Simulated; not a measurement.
Geometry relaxation of CH6AlF3Si (part 1 of 2)

CH6AlF3Si, computed with RKS PBE0-D4/def2-TZVP.

The geometry is a transition state displaced along its imaginary mode. The reaction was set up to form Al1–C6 and F2–Si5 and to break Al1–F2 and Si5–C6 (atoms counted from 1 in the order of the input); sticks are drawn by distance alone. Figures and captions count atoms from 1; the log counts them from 0 in places.

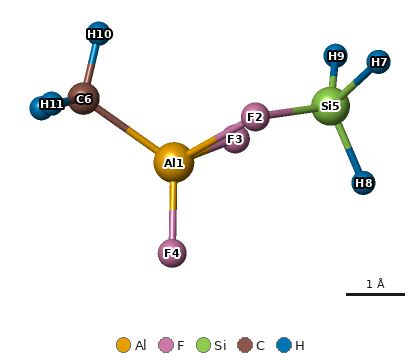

Fig. 1: The structure as given in the input (ball-and-stick view, seen at a tilt; atoms are numbered from 1 in the order of the input). Sticks mark near contacts.

**Key numbers**

- outcome: converged
- total energy: −23755.4836 eV
- mean-field energy: −23755.2850 eV
- dispersion energy: −0.1986 eV
- SCF solution under orbital rotations: stable
- largest force (length of the vector) at the end: 0.002 eV/Å
- dipole moment: 3.68 D
- hardware: 8 threads of Arm Neoverse V1, 23 GiB of memory available, shared host
- wall time: 51 s (CPU time 6.1 min)
- peak memory: 0.77 GiB

**Input file**
```yaml
crystal:
  periodic: [false, false, false]
  atoms:
    - {symbol: Al, position_ang: [-0.807035, -0.499744, -0.275624]}
    - {symbol: F, position_ang: [0.441280, -0.336728, 1.119200]}
    - {symbol: F, position_ang: [0.661325, -0.363226, -1.164302]}
    - {symbol: F, position_ang: [-1.416507, -1.994184, -0.245346]}
    - {symbol: Si, position_ang: [2.005963, -0.506864, 0.410733]}
    - {symbol: C, position_ang: [-1.950846, 1.059979, -0.260508]}
    - {symbol: H, position_ang: [2.692008, -0.173059, 1.747773]}
    - {symbol: H, position_ang: [2.175330, -1.928665, 0.111006]}
    - {symbol: H, position_ang: [2.703391, 0.394769, -0.549206]}
    - {symbol: H, position_ang: [-1.330642, 2.035097, -0.110422]}
    - {symbol: H, position_ang: [-2.745491, 1.082811, 0.451925]}
    - {symbol: H, position_ang: [-2.428775, 1.229915, -1.235127]}
basis:
  gaussian: {orbitals: def2-TZVP}
hamiltonian: {xc: pbe0, dispersion: d4}
relax: {f_tol: 0.005, max_steps: 200}
```

Launched with:
```bash
dft run in.yaml --threads 8 --pin off --events-out ev --progress --plain --max-ram 19148MiB
```

**Log**
```
Functional definition: PBE0
  name "PBE0"
  cite "Adamo & Barone, J. Chem. Phys. 110, 6158 (1999) doi:10.1063/1.478522"
  cite "Perdew, Burke & Ernzerhof, Phys. Rev. Lett. 77, 3865 (1996) doi:10.1103/PhysRevLett.77.3865"
  parent pbe
  parameter a = 0.25
  parameter kappa = 0.804
  parameter beta = 0.06672455060314922
  exchange = (1 - a)*pbe_x(kappa = kappa, mu = beta*pi^2/3) + a*exact_x
  correlation = pbe_c(beta = beta)
1459 factors; their error is unknown
mean field evaluation 1: about -23746.0559 eV, gradient 7.1e1 eV
mean field evaluation 2: about -23740.7797 eV, gradient 9.0e1 eV
mean field evaluation 4: about -23754.7380 eV, gradient 3.7e0 eV
mean field evaluation 8: about -23754.7662 eV, gradient 3.7e-2 eV
mean field evaluation 16: about -23754.8377 eV, gradient 3.6e-5 eV
mean field -23754.83767767 eV, -872.9741830470 hartree, gradient 3.6e-5 eV, S^2 0.000000; 0 other end points of the search recorded, 0 dependent functions left out
the calculation of the forces begins
reference -23754.83771600 eV, -872.9741844555 hartree; 33, 33 occupied and 201, 201 virtual orbitals, 1459 factors
relax step   1: F+E_penalty+E_count = -23755.04143894 eV  Δ(F+E_penalty+E_count) = +0.000e0 eV  max|allowed force component| = 1.830e0 eV/Å  Δτ_max = 0.0000 Å  (27 SCF iters, accepted)
these checks for a lower state are left out or cut short: starts, cluster_reference, orbital_swaps, neighbouring_geometries, increment
1459 factors; their error is unknown
mean field -23755.01942573 eV, -872.9808621653 hartree, gradient 6.8e-6 eV, S^2 0.000000; 0 other end points of the search recorded, 0 dependent functions left out
[... from here on the field's lines of each further geometry are left out, up to the last ...]
relax step   2: F+E_penalty+E_count = -23755.22258274 eV  Δ(F+E_penalty+E_count) = -1.811e-1 eV  max|allowed force component| = 7.428e-1 eV/Å  Δτ_max = 0.0963 Å  (30 SCF iters, accepted)
relax step   3: F+E_penalty+E_count = -23755.35600947 eV  Δ(F+E_penalty+E_count) = -1.334e-1 eV  max|allowed force component| = 5.848e-1 eV/Å  Δτ_max = 0.1998 Å  (29 SCF iters, accepted)
relax step   4: F+E_penalty+E_count = -23755.41541011 eV  Δ(F+E_penalty+E_count) = -5.940e-2 eV  max|allowed force component| = 7.407e-1 eV/Å  Δτ_max = 0.1714 Å  (35 SCF iters, accepted)
relax step   5: F+E_penalty+E_count = -23755.42597652 eV  Δ(F+E_penalty+E_count) = -1.057e-2 eV  max|allowed force component| = 8.670e-1 eV/Å  Δτ_max = 0.1938 Å  (29 SCF iters, accepted)
relax step   6: F+E_penalty+E_count = -23755.46347075 eV  Δ(F+E_penalty+E_count) = -3.749e-2 eV  max|allowed force component| = 4.147e-1 eV/Å  Δτ_max = 0.0890 Å  (30 SCF iters, accepted)
relax step   7: F+E_penalty+E_count = -23755.45428378 eV  Δ(F+E_penalty+E_count) = +9.187e-3 eV  max|allowed force component| = 4.739e-1 eV/Å  Δτ_max = 0.1094 Å  (29 SCF iters, rejected (line search))
relax step   8: F+E_penalty+E_count = -23755.47841843 eV  Δ(F+E_penalty+E_count) = -1.495e-2 eV  max|allowed force component| = 1.098e-1 eV/Å  Δτ_max = 0.0530 Å  (29 SCF iters, accepted)
relax step   9: F+E_penalty+E_count = -23755.48191868 eV  Δ(F+E_penalty+E_count) = -3.500e-3 eV  max|allowed force component| = 9.949e-2 eV/Å  Δτ_max = 0.1000 Å  (29 SCF iters, accepted)
relax step  10: F+E_penalty+E_count = -23755.48289667 eV  Δ(F+E_penalty+E_count) = -9.780e-4 eV  max|allowed force component| = 2.870e-2 eV/Å  Δτ_max = 0.0238 Å  (30 SCF iters, accepted)
relax step  11: F+E_penalty+E_count = -23755.48326255 eV  Δ(F+E_penalty+E_count) = -3.659e-4 eV  max|allowed force component| = 1.757e-2 eV/Å  Δτ_max = 0.0252 Å  (30 SCF iters, accepted)
relax step  12: F+E_penalty+E_count = -23755.48338411 eV  Δ(F+E_penalty+E_count) = -1.216e-4 eV  max|allowed force component| = 2.006e-2 eV/Å  Δτ_max = 0.0198 Å  (30 SCF iters, accepted)
relax step  13: F+E_penalty+E_count = -23755.48345243 eV  Δ(F+E_penalty+E_count) = -6.832e-5 eV  max|allowed force component| = 9.886e-3 eV/Å  Δτ_max = 0.0200 Å  (30 SCF iters, accepted)
relax step  14: F+E_penalty+E_count = -23755.48350589 eV  Δ(F+E_penalty+E_count) = -5.346e-5 eV  max|allowed force component| = 1.261e-2 eV/Å  Δτ_max = 0.0157 Å  (30 SCF iters, accepted)
relax step  15: F+E_penalty+E_count = -23755.48353507 eV  Δ(F+E_penalty+E_count) = -2.918e-5 eV  max|allowed force component| = 2.380e-2 eV/Å  Δτ_max = 0.0312 Å  (29 SCF iters, accepted)
relax step  16: F+E_penalty+E_count = -23755.48358228 eV  Δ(F+E_penalty+E_count) = -4.721e-5 eV  max|allowed force component| = 1.247e-2 eV/Å  Δτ_max = 0.0052 Å  (24 SCF iters, accepted)
relax step  17: F+E_penalty+E_count = -23755.48359314 eV  Δ(F+E_penalty+E_count) = -1.086e-5 eV  max|allowed force component| = 5.942e-3 eV/Å  Δτ_max = 0.0022 Å  (23 SCF iters, accepted)
the calculation of the forces begins
reference -23755.28502550 eV, -872.9906227766 hartree; 33, 33 occupied and 201, 201 virtual orbitals, 1459 factors
relax step  18: F+E_penalty+E_count = -23755.48359778 eV  Δ(F+E_penalty+E_count) = -4.638e-6 eV  max|allowed force component| = 1.982e-3 eV/Å  Δτ_max = 0.0036 Å  (22 SCF iters, accepted)
```

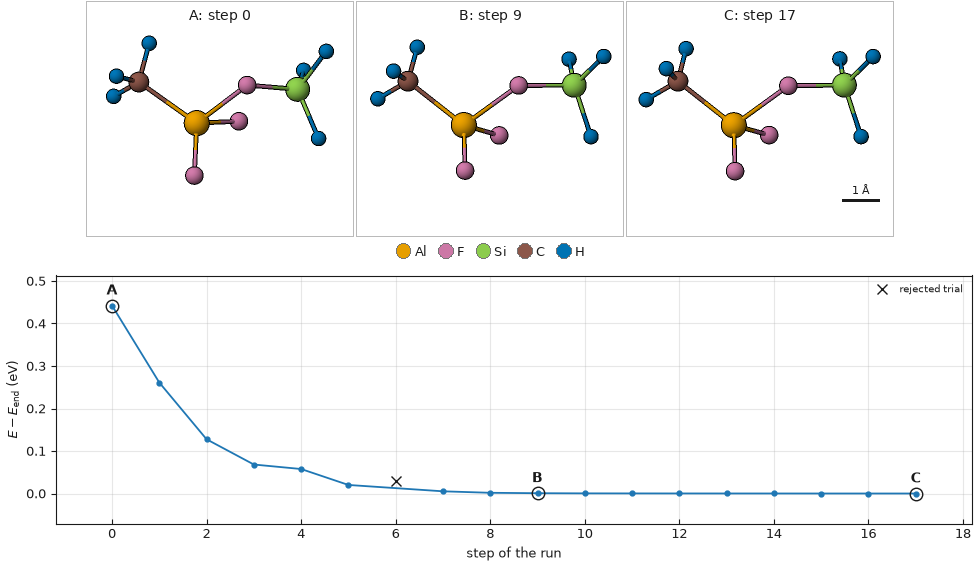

Fig. 2: Frames of the relaxation (ball-and-stick view, seen at a tilt) above the curves, on which the letters mark them (the first geometry is step 0 here and step 1 in the log).

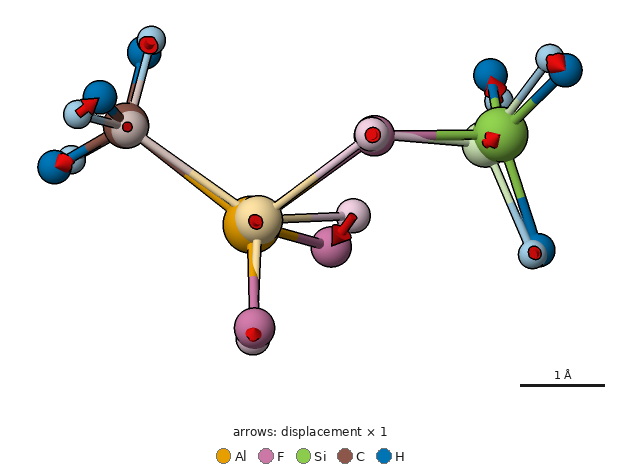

Fig. 3: Start (faint) and end (solid) with the displacements as red arrows, at true length (ball-and-stick view, seen at a tilt). The two geometries are laid on each other by the best rigid fit. The atom that moves furthest after the best rigid fit is F3 (0.52 Å). Largest moves by element: F 0.52 Å, H 0.42 Å, Si 0.26 Å, Al 0.20 Å, C 0.09 Å. Among the contacts that change: Al1–F2 1.879 → 1.974 Å, C6–H10 1.165 → 1.093 Å, Si5–H7 1.539 → 1.478 Å, F2–Si5 1.726 → 1.671 Å. Among the angles that change: F2–Si5–H9 129.0° → 107.0°, Al1–F2–Si5 106.8° → 121.9°, F2–Si5–H7 91.5° → 102.0°. The energy falls by 0.442 eV in 17 geometry steps. The largest force component goes from 1.8 to 0.002 eV/Å. The line search rejected the trial step at point 6 (counted from 0) and went back. (Atoms are counted from 1 in the order of the input.)

```
1459 factors; their error is unknown
mean field -23755.28498540 eV, -872.9906213030 hartree, gradient 2.9e-5 eV, S^2 0.000000; 1 other end points of the search recorded, 0 dependent functions left out
the calculation of the forces begins
reference -23755.28502550 eV, -872.9906227766 hartree; 33, 33 occupied and 201, 201 virtual orbitals, 1459 factors
Total energy: -23755.48363788 eV, -872.9979216468 hartree
Atom 0 at    -0.839013    -0.459233    -0.470098 Å, force     0.000436     0.000461     0.000449 eV/Å
Atom 1 at     0.529681    -0.289868     0.941969 Å, force     0.000446    -0.000510    -0.001136 eV/Å
Atom 2 at     0.407471    -0.514449    -1.589285 Å, force     0.000418    -0.000111    -0.000190 eV/Å
Atom 3 at    -1.420185    -1.952364    -0.055850 Å, force     0.000178    -0.000040     0.000175 eV/Å
Atom 4 at     2.154462    -0.522221     0.628151 Å, force    -0.001982     0.000882     0.000763 eV/Å
Atom 5 at    -1.941748     1.119721    -0.329639 Å, force     0.000303     0.000439    -0.000438 eV/Å
Atom 6 at     2.739532    -0.467989     1.984022 Å, force     0.000246    -0.000220    -0.000154 eV/Å
Atom 7 at     2.298097    -1.850181     0.012695 Å, force    -0.000015     0.000080    -0.000125 eV/Å
Atom 8 at     2.597743     0.605601    -0.206761 Å, force     0.000319    -0.000379    -0.000116 eV/Å
Atom 9 at    -1.355172     2.036594    -0.431896 Å, force    -0.000375    -0.000624     0.000140 eV/Å
Atom 10 at    -2.465312     1.158824     0.629352 Å, force    -0.000231     0.000262     0.000302 eV/Å
Atom 11 at    -2.705554     1.135667    -1.112557 Å, force     0.000258    -0.000241     0.000331 eV/Å
Dipole moment:     0.599507     0.327805     0.345178 e Å
```

**Trajectory as extended XYZ (Å, eV, eV/Å), 18 frames, from step=1 to step=18**
```
12
Properties=species:S:1:pos:R:3:forces:R:3 step=1 energy=-23755.04144
Al   -0.8070   -0.4997   -0.2756   -0.2325   1.3825   0.1301
F     0.4413   -0.3367    1.1192   -0.1671  -0.0176  -0.0421
F     0.6613   -0.3632   -1.1643   -0.1941  -0.2686  -0.3490
F    -1.4165   -1.9942   -0.2453   -0.2204  -1.0141   0.0457
Si    2.0060   -0.5069    0.4107    1.2925   0.5024   0.6967
C    -1.9508    1.0600   -0.2605    1.5194   1.8304  -0.7381
H     2.6920   -0.1731    1.7478   -0.3868  -0.2976  -0.6425
H     2.1753   -1.9287    0.1110   -0.0652  -0.1882  -0.0095
H     2.7034    0.3948   -0.5492   -0.1873   0.0253   0.2642
H    -1.3306    2.0351   -0.1104   -0.8939  -1.6174  -0.0812
H    -2.7455    1.0828    0.4519   -0.5232  -0.1333   0.7138
H    -2.4288    1.2299   -1.2351    0.0587  -0.2038   0.0118
12
Properties=species:S:1:pos:R:3:forces:R:3 step=2 energy=-23755.22258
Al   -0.8205   -0.4818   -0.2767   -0.0059   0.7428   0.0622
F     0.4541   -0.3244    1.0974   -0.1085   0.1035   0.0313
F     0.6493   -0.4136   -1.1788   -0.1234  -0.1206  -0.3871
F    -1.4355   -1.9863   -0.1893   -0.1292  -0.6045   0.0507
Si    2.0323   -0.4928    0.4069    0.5690  -0.0540   0.5023
C    -1.9442    1.0840   -0.2850    0.4787   0.7290  -0.2686
H     2.6745   -0.2440    1.7407   -0.0588  -0.0896  -0.1879
H     2.1803   -1.9194    0.0857    0.0290  -0.0183  -0.0752
H     2.7107    0.4717   -0.4916   -0.2426   0.0303   0.0725
H    -1.3355    2.0054   -0.1261   -0.3316  -0.5428  -0.0709
H    -2.7236    1.0828    0.4711   -0.1214  -0.1061   0.1788
H    -2.4419    1.2187   -1.2543    0.0446  -0.0696   0.0919
12
Properties=species:S:1:pos:R:3:forces:R:3 step=3 energy=-23755.35601
Al   -0.8106   -0.4589   -0.2655    0.0838   0.0401  -0.5848
F     0.4932   -0.2551    1.0611    0.2436  -0.0286   0.3050
F     0.5992   -0.4663   -1.2643   -0.4465  -0.0883  -0.1038
F    -1.4266   -1.9799   -0.0720    0.0801   0.0243   0.0990
Si    2.0881   -0.5158    0.4712    0.0300   0.0117   0.0183
C    -1.9410    1.1007   -0.3206    0.0619   0.1094   0.0623
H     2.7492   -0.3892    1.7989   -0.0124  -0.0720  -0.0858
H     2.1757   -1.9130   -0.0174    0.0796   0.2375   0.1066
H     2.5823    0.5862   -0.3900   -0.0721  -0.1666   0.1790
H    -1.3469    2.0093   -0.1746   -0.0512  -0.0163  -0.0096
H    -2.7101    1.0787    0.4551   -0.0141  -0.0035   0.0079
H    -2.4526    1.2032   -1.2819    0.0173  -0.0476   0.0058
12
Properties=species:S:1:pos:R:3:forces:R:3 step=4 energy=-23755.41541
Al   -0.8185   -0.4312   -0.3804    0.4463  -0.7407  -0.0170
F     0.4968   -0.2636    0.9934    0.5445   0.0742   0.1337
F     0.5313   -0.4706   -1.4215   -0.4440  -0.0424  -0.0504
F    -1.3405   -1.9514    0.0708    0.0050   0.3236  -0.2475
Si    2.1207   -0.5309    0.5445   -0.3775  -0.0136   0.0632
C    -1.9422    1.1031   -0.3367   -0.5212   0.4843  -0.0856
H     2.7296   -0.4600    1.8934    0.0462   0.0183  -0.0748
H     2.2288   -1.8782   -0.0374    0.0068   0.0053   0.0893
H     2.5641    0.5579   -0.3400    0.0395   0.0570   0.1456
H    -1.3714    2.0282   -0.2167    0.0729  -0.0179  -0.0004
H    -2.6664    1.0671    0.4851    0.0825  -0.0672  -0.0261
H    -2.5322    1.2296   -1.2542    0.0989  -0.0810   0.0700
```
